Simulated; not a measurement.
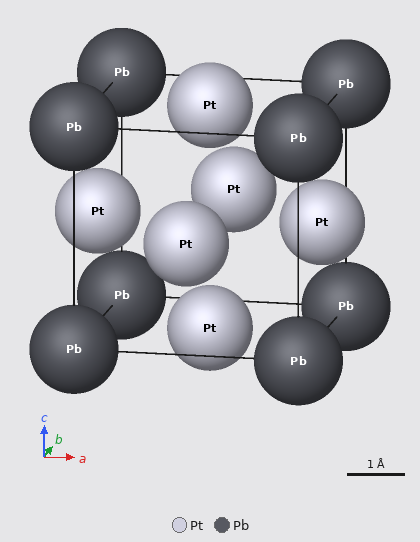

Figure 1. The input geometry (spheres-only view of the cell of the calculation, seen slightly off an axis). An atom can appear more than once, as a periodic image.

# Single-point calculation, with input and output: Pt₃Pb

The run: single-point calculation of Pt₃Pb (Pm-3m, 4 atoms in the cell). Method and program: DFT, r2SCAN, plane waves, PAW, no spin polarisation.

The structure derives from an entry of the Crystallography Open Database. Some settings of this run were made unusual or wrong on purpose.

Input
```yaml
crystal:
  lattice:
    - [4.0580007467, 0.0, 0.0]
    - [0.0, 4.0580007467, 0.0]
    - [0.0, 0.0, 4.0580007467]
  atoms:
    - { symbol: Pt, position: [0.0, 0.5, 0.5] }
    - { symbol: Pt, position: [0.5, 0.0, 0.5] }
    - { symbol: Pt, position: [0.5, 0.5, 0.0] }
    - { symbol: Pb, position: [0.0, 0.0, 0.0] }
basis:
  ecutwfc: 500
  ecutrho_ratio: 4
kpoints:
  mp_grid: { grid: [1, 1, 1] }
hamiltonian:
  xc: r2scan
scf:
  occupations: { method: gaussian, width: 0.05 }
  max_iter: 60
output:
  forces: true
  stress: true
```

Command:
```bash
dft run input.yaml --threads 4 --pin off --max-ram 9216MiB --backend cpu --events-out ev --progress --plain --runs-dir out
```

The program's output
```
Engine: dft, x86_64-unknown-linux-gnu
Pseudopotentials: kind: paw
Pseudopotential: Pt, paw, valence charge 18, recommended cutoff 500 eV (meta_gga), Pt.paw
Pseudopotential: Pb, paw, valence charge 14, recommended cutoff 500 eV (meta_gga), Pb.paw
Functional definition: r2SCAN
  parameter k0 = 0.174
  parameter k1 = 0.065
  parameter a1 = 4.9479
  exchange = r2scan_x(k0 = k0, k1 = k1, a1 = a1)
  correlation = r2scan_c
Crystal: 4 atoms, lattice volume = 66.825 Å³
Basis set: ecut = 500 eV, 1743 PW (Γ), exchange–correlation on 120×120×120 points (64 copies of the dense FFT grid, shifted against one another)
Bands: 40, of which v1, the nominal top of the filled ones, is band 34 counted from 1 (33 counted from 0)
Symmetry: 48 space group operations
Space group: Pm-3m (ITA 221), of the structure as read, at distance tolerance 4.1e-5 Å
k-points: 1
Non-local potential: Pt, projectors of the file, l = 0: 3, l = 1: 2, l = 2: 2, l = 3: 1
Non-local potential: Pb, projectors of the file, l = 0: 2, l = 1: 2, l = 2: 2, l = 3: 2
PAW form: soft (Blöchl's): semilocal exchange-correlation on the pseudo side does not see the compensation charge
PAW frozen core: Pt, regenerated for the run's functional (the file was generated under x = pbe(κ = 0.804, μ = 0.2195149727645171), c = pbe(β = 0.06672455060314922))
PAW frozen core: Pb, regenerated for the run's functional (the file was generated under x = pbe(κ = 0.804, μ = 0.2195149727645171), c = pbe(β = 0.06672455060314922))
PAW one-centre angular grid: Pt, 590 points (default); XC on 160 Gauss nodes
PAW one-centre angular grid: Pb, 590 points (default); XC on 160 Gauss nodes
Initial density: superposition of atomic densities (neutral atoms: chi_scale 0, normalization atom), corrected by the library's trained network
Initial wavefunctions: pseudopotential atomic-orbital guess
Functional: x = r2scan, c = r2scan; τ floored in thin density (d = 2e-4 eV/Å³)
SCF iter   1: F=—  HF=-49516.471403 eV  |F-HF|=—  |Δ(HF+E_count)|=         —  Δρ=7.50e-2  dr2=4.82e0  dr2_τ=3.11e-1  ethr=1.77e-3  ⟨swp⟩=9.0  Hψ=171  notcnv=0
preconditioner: auto → Resta (q_TF=auto, 2.736 Å⁻¹)  ε∞=9.3  [insulator: Δε(μ)=0.561 eV  Ē_g=10.482 eV  σ=0.050 eV  W_gap=0.67  n_scr=26 (ndim 8)  ℏωp=30.1 eV  f_vac=0.000  D(μ)=61.70/eV (n_scr^D=2468)  ε∞_Penn≈9.3]
SCF iter   2: F=—  HF=-49515.799611 eV  |F-HF|=—  |Δ(HF+E_count)|=   6.72e-1  Δρ=4.26e-2  dr2=1.45e0  dr2_τ=3.25e-2  ethr=1.77e-3  ⟨swp⟩=3.0  Hψ=69  notcnv=0
SCF iter   3: F=—  HF=-49516.706748 eV  |F-HF|=—  |Δ(HF+E_count)|=   9.07e-1  Δρ=1.61e-1  dr2=2.13e1  dr2_τ=1.26e0  ethr=1.77e-3  ⟨swp⟩=3.0  Hψ=62  notcnv=0  recentre
SCF iter   4: F=—  HF=-49516.635029 eV  |F-HF|=—  |Δ(HF+E_count)|=   7.17e-2  Δρ=1.60e-1  dr2=2.11e1  dr2_τ=1.25e0  ethr=1.77e-3  ⟨swp⟩=1.0  Hψ=48  notcnv=0
SCF iter   5: F=—  HF=-49517.164570 eV  |F-HF|=—  |Δ(HF+E_count)|=   5.30e-1  Δρ=1.67e-1  dr2=2.27e1  dr2_τ=1.32e0  ethr=1.77e-3  ⟨swp⟩=3.0  Hψ=42  notcnv=0
SCF iter   6: F=—  HF=-49516.536512 eV  |F-HF|=—  |Δ(HF+E_count)|=   6.28e-1  Δρ=1.60e-1  dr2=2.07e1  dr2_τ=1.19e0  ethr=1.77e-3  ⟨swp⟩=2.0  Hψ=41  notcnv=0
SCF iter   7: F=—  HF=-49517.700864 eV  |F-HF|=—  |Δ(HF+E_count)|=    1.16e0  Δρ=1.73e-1  dr2=2.44e1  dr2_τ=1.42e0  ethr=1.77e-3  ⟨swp⟩=3.0  Hψ=45  notcnv=0
SCF iter   8: F=—  HF=-49516.837668 eV  |F-HF|=—  |Δ(HF+E_count)|=   8.63e-1  Δρ=1.63e-1  dr2=2.16e1  dr2_τ=1.24e0  ethr=1.77e-3  ⟨swp⟩=2.0  Hψ=49  notcnv=0
SCF iter   9: F=—  HF=-49516.834951 eV  |F-HF|=—  |Δ(HF+E_count)|=   2.72e-3  Δρ=1.61e-1  dr2=2.17e1  dr2_τ=1.24e0  ethr=1.77e-3  ⟨swp⟩=1.0  Hψ=40  notcnv=0
SCF iter  10: F=—  HF=-49516.081887 eV  |F-HF|=—  |Δ(HF+E_count)|=   7.53e-1  Δρ=1.50e-1  dr2=1.93e1  dr2_τ=1.06e0  ethr=1.77e-3  ⟨swp⟩=2.0  Hψ=44  notcnv=0
SCF iter  11: F=—  HF=-49515.706348 eV  |F-HF|=—  |Δ(HF+E_count)|=   3.76e-1  Δρ=2.82e-2  dr2=6.70e-1  dr2_τ=4.32e-2  ethr=1.77e-3  ⟨swp⟩=2.0  Hψ=49  notcnv=0
SCF iter  12: F=—  HF=-49515.658332 eV  |F-HF|=—  |Δ(HF+E_count)|=   4.80e-2  Δρ=2.38e-2  dr2=4.94e-1  dr2_τ=2.52e-2  ethr=9.85e-4  ⟨swp⟩=1.0  Hψ=48  notcnv=0
SCF iter  13: F=—  HF=-49515.626308 eV  |F-HF|=—  |Δ(HF+E_count)|=   3.20e-2  Δρ=6.33e-3  dr2=3.55e-2  dr2_τ=2.13e-3  ethr=7.26e-4  ⟨swp⟩=1.0  Hψ=40  notcnv=0
SCF iter  14: F=—  HF=-49515.630694 eV  |F-HF|=—  |Δ(HF+E_count)|=   4.39e-3  Δρ=2.14e-2  dr2=3.66e-1  dr2_τ=1.96e-2  ethr=5.23e-5  ⟨swp⟩=1.0  Hψ=40  notcnv=0
SCF iter  15: F=—  HF=-49515.678963 eV  |F-HF|=—  |Δ(HF+E_count)|=   4.83e-2  Δρ=2.56e-2  dr2=6.05e-1  dr2_τ=3.47e-2  ethr=5.23e-5  ⟨swp⟩=2.0  Hψ=61  notcnv=0
SCF iter  16: F=—  HF=-49515.719636 eV  |F-HF|=—  |Δ(HF+E_count)|=   4.07e-2  Δρ=2.98e-2  dr2=7.58e-1  dr2_τ=2.29e-2  ethr=5.23e-5  ⟨swp⟩=2.0  Hψ=51  notcnv=0
SCF iter  17: F=—  HF=-49515.665757 eV  |F-HF|=—  |Δ(HF+E_count)|=   5.39e-2  Δρ=2.57e-2  dr2=5.58e-1  dr2_τ=2.14e-2  ethr=5.23e-5  ⟨swp⟩=2.0  Hψ=58  notcnv=0
SCF iter  18: F=—  HF=-49515.645415 eV  |F-HF|=—  |Δ(HF+E_count)|=   2.03e-2  Δρ=2.29e-2  dr2=4.46e-1  dr2_τ=2.11e-2  ethr=5.23e-5  ⟨swp⟩=1.0  Hψ=40  notcnv=0
SCF iter  19: F=—  HF=-49515.650368 eV  |F-HF|=—  |Δ(HF+E_count)|=   4.95e-3  Δρ=2.39e-2  dr2=4.87e-1  dr2_τ=2.58e-2  ethr=5.23e-5  ⟨swp⟩=1.0  Hψ=40  notcnv=0
SCF iter  20: F=—  HF=-49515.660864 eV  |F-HF|=—  |Δ(HF+E_count)|=   1.05e-2  Δρ=2.54e-2  dr2=5.47e-1  dr2_τ=3.01e-2  ethr=5.23e-5  ⟨swp⟩=1.0  Hψ=40  notcnv=0
SCF iter  21: F=—  HF=-49515.646714 eV  |F-HF|=—  |Δ(HF+E_count)|=   1.41e-2  Δρ=2.33e-2  dr2=4.59e-1  dr2_τ=2.58e-2  ethr=5.23e-5  ⟨swp⟩=1.0  Hψ=40  notcnv=0
SCF iter  22: F=—  HF=-49515.628703 eV  |F-HF|=—  |Δ(HF+E_count)|=   1.80e-2  Δρ=9.64e-3  dr2=7.78e-2  dr2_τ=4.42e-3  ethr=5.23e-5  ⟨swp⟩=1.0  Hψ=40  notcnv=0
SCF iter  23: F=—  HF=-49515.630657 eV  |F-HF|=—  |Δ(HF+E_count)|=   1.95e-3  Δρ=1.68e-2  dr2=2.43e-1  dr2_τ=1.37e-2  ethr=5.23e-5  ⟨swp⟩=1.0  Hψ=40  notcnv=0  recentre
SCF iter  24: F=—  HF=-49515.627325 eV  |F-HF|=—  |Δ(HF+E_count)|=   3.33e-3  Δρ=3.22e-3  dr2=9.56e-3  dr2_τ=8.77e-4  ethr=5.23e-5  ⟨swp⟩=1.0  Hψ=40  notcnv=0
SCF iter  25: F=—  HF=-49515.627090 eV  |F-HF|=—  |Δ(HF+E_count)|=   2.36e-4  Δρ=9.46e-4  dr2=5.58e-4  dr2_τ=1.57e-4  ethr=1.41e-5  ⟨swp⟩=1.0  Hψ=48  notcnv=0
SCF iter  26: F=—  HF=-49515.627116 eV  |F-HF|=—  |Δ(HF+E_count)|=   2.63e-5  Δρ=6.01e-4  dr2=1.80e-4  dr2_τ=4.00e-6  ethr=8.20e-7  ⟨swp⟩=1.0  Hψ=40  notcnv=0
SCF iter  27: F=—  HF=-49515.627153 eV  |F-HF|=—  |Δ(HF+E_count)|=   3.69e-5  Δρ=1.53e-3  dr2=1.99e-3  dr2_τ=1.04e-4  ethr=2.65e-7  ⟨swp⟩=2.0  Hψ=41  notcnv=0  recentre
SCF iter  28: F=—  HF=-49515.627123 eV  |F-HF|=—  |Δ(HF+E_count)|=   2.96e-5  Δρ=1.02e-3  dr2=8.61e-4  dr2_τ=5.39e-5  ethr=2.65e-7  ⟨swp⟩=1.0  Hψ=40  notcnv=0
SCF iter  29: F=—  HF=-49515.627109 eV  |F-HF|=—  |Δ(HF+E_count)|=   1.43e-5  Δρ=3.88e-5  dr2=5.97e-7  dr2_τ=1.71e-6  ethr=2.65e-7  ⟨swp⟩=1.0  Hψ=40  notcnv=0
SCF iter  30: F=—  HF=-49515.627156 eV  |F-HF|=—  |Δ(HF+E_count)|=   4.66e-5  Δρ=1.86e-5  dr2=2.85e-7  dr2_τ=2.69e-8  ethr=8.78e-10  ⟨swp⟩=2.0  Hψ=61  notcnv=0
SCF iter  31: F=—  HF=-49515.627156 eV  |F-HF|=—  |Δ(HF+E_count)|=   7.68e-9  Δρ=2.56e-5  dr2=5.67e-7  dr2_τ=1.66e-8  ethr=4.18e-10  ⟨swp⟩=1.0  Hψ=40  notcnv=0
SCF iter  32: F=-49515.627156 eV  HF=-49515.627156 eV  |F-HF|=4.77e-9  |Δ(HF+E_count)|=   9.17e-9  Δρ=2.57e-6  dr2=6.47e-9  dr2_τ=7.79e-10  ethr=1.47e-10  ⟨swp⟩=3.0  Hψ=123  notcnv=0
SCF 1 converged in 32 iterations: F = -49515.627156 eV  dr2 = 6.47e-9
  greatest PAW one-centre occupation: 1.000 electrons in one spin orbital (limit 2), on the Pt atom at site 1 (counted from 0), in its partial waves of l = 0
```

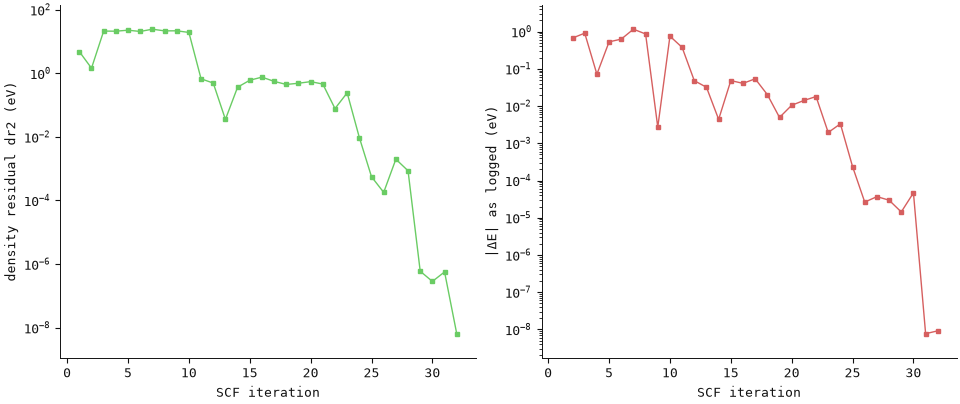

Figure 2. Convergence of the self-consistent field: density residual dr2 and size of the energy change against the SCF iteration. The residual falls unevenly and jumps up by a factor of two or more 4 times on the way down.

```
SCF converged after 32 iterations
Free energy (F): -49515.627156 eV
Harris-Foulkes:  -49515.627156 eV  (|F-HF|=4.77e-9)
Internal energy: -49515.510453 eV  (E = F + TS)
E sigma→0 (E₀):  -49515.568804 eV
Entropy (-TS):   -0.116703 eV (-29.176 meV/atom)
Fermi energy:    20.330954 eV
--- Per-component energies (eV) ---
  E_band       = -459.372152
  E_kinetic    = 2218.740316
  E_local      = -5505.128395  (includes V_loc(G=0)·N_el)
  E_nonlocal   = 967.852054
  E_hartree    = 2100.060346
  E_xc         = -949.098992
  E_vxc        = -1143.934154  (∫ρ·V_xc dr)
  E_paw        = -38896.609141  (= ΣΔE_a)
  E_vpaw       = -1270.581407  (= ΣTr[D̂ρ^β])
  E_aug_tail   = 0.000493  (compensation charges beyond the density's cutoff)
  E_vtau       = 73.553189  (kinetic-family band-sum trace: ∫τ·v_τ [+ j·A + Jᵃ·Aᵃ] dr)
  E_ewald      = -9451.598153
  E_core_change = 0.271019  (= ΣΔE_core)
  E_smearing   = -0.116703  (= −TS)
  E_closure    = 0.000000  (closes the sum)
  Σ components = -49515.627156   (vs F -49515.627156, Δ=0.00e0)
--- Forces (eV/Å), atoms counted from 1 ---
  atom   1  Pt     0.00000000    -0.00000000     0.00000000
  atom   2  Pt    -0.00000000     0.00000000     0.00000000
  atom   3  Pt    -0.00000000    -0.00000000    -0.00000000
  atom   4  Pb    -0.00000000    -0.00000000     0.00000000
  max |Σ_I F_I| component: 8.55e-27 eV/Å
--- Stress (GPa, compression-positive) ---
       38.952781      -0.000000       0.000000
       -0.000000      38.952781       0.000000
        0.000000       0.000000      38.952781
  P = ⅓ Tr σ = 38.9528 GPa (389.528 kbar)
```

What the run reported

| quantity | value |
| --- | --- |
| outcome | converged |
| space group (tolerance 0.01 Å) | Pm-3m (221) |
| electrons treated | 68 |
| free energy | −49515.6272 eV |
| Fermi energy | 20.331 eV |
| pressure | 38.95 GPa |
| largest force (length of the vector) | under 0.001 eV/Å |
| hardware | 4 threads of Intel Xeon (Sapphire Rapids), 32 GiB of memory available, shared host |
| wall time | 1.7 s (CPU time 4.9 s) |
| peak memory | 0.49 GiB |

What went wrong

A setting was made wrong on purpose: one k-point for a small cell (`kpoints.mp_grid.grid`). One point cannot sample the zone of a small cell. The run converged all the same; its numbers are those of the faulty input and shouldn't be used.
